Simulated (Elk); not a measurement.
# Light absorbed by a sheet of HfSeS

A sheet of HfSeS, a = 3.711 Å in the plane. Its cell was built from a single layer of ZrSeS, with all Zr replaced by Hf. The response was computed with PBE in Elk, for independent particles, on a mesh of 30 × 30 × 1 k-points, with Lorentzian lines of 0.20 eV full width, widened afterwards by a Gaussian of 0.34 eV to dampen the ripples of the k-mesh. The curve is for a free sheet in a vacuum, with light falling on it at a right angle.

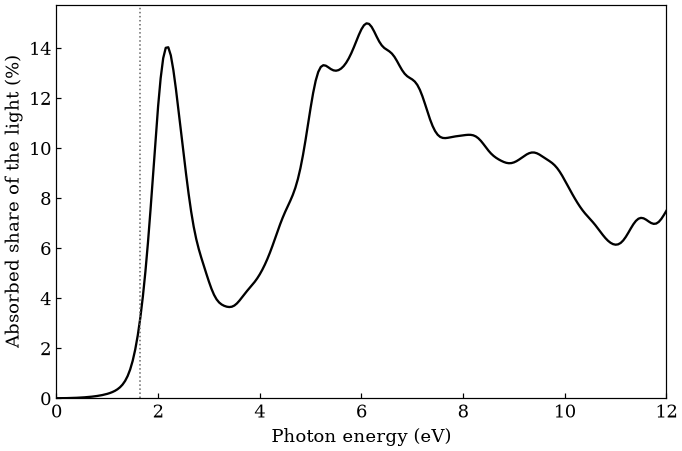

The dotted line marks the smallest vertical gap on the mesh, 1.64 eV. In the range drawn absorption is strongest at 6.1 eV, where the sheet takes up 15.0 % of the light. The first maximum lies at 2.2 eV with 14.1 %. At 3 eV it absorbs 4.7 %.

Small bumps, above all near the onset, can be left over from the k-mesh. The attraction between electron and hole, which binds excitons especially strongly in sheets, is left out. Local fields are left out too. The smallest gap of all, 0.84 eV on the mesh, is indirect; the weak absorption that sets in there needs phonons and is missing here. Two errors of the gap work against each other: PBE as a rule makes it too small, and leaving out spin–orbit coupling, which is sizeable for Hf, as a rule makes it too large. Whether the sheet is stable in this form isn't tested.

Wall times in the study that this comes from, which may hold more runs than are used here (Elk, PBE, LAPW, HfSeS, 3 atoms, k-mesh 30×30×1), all on 4 threads of Arm Neoverse V2, shared host:

| run | wall time |
| --- | --- |
| SCF | 8.9 min |
| independent-particle spectrum | 17 s |

Each time is that of one step. Some steps read the files of earlier runs, which need not all be listed here.
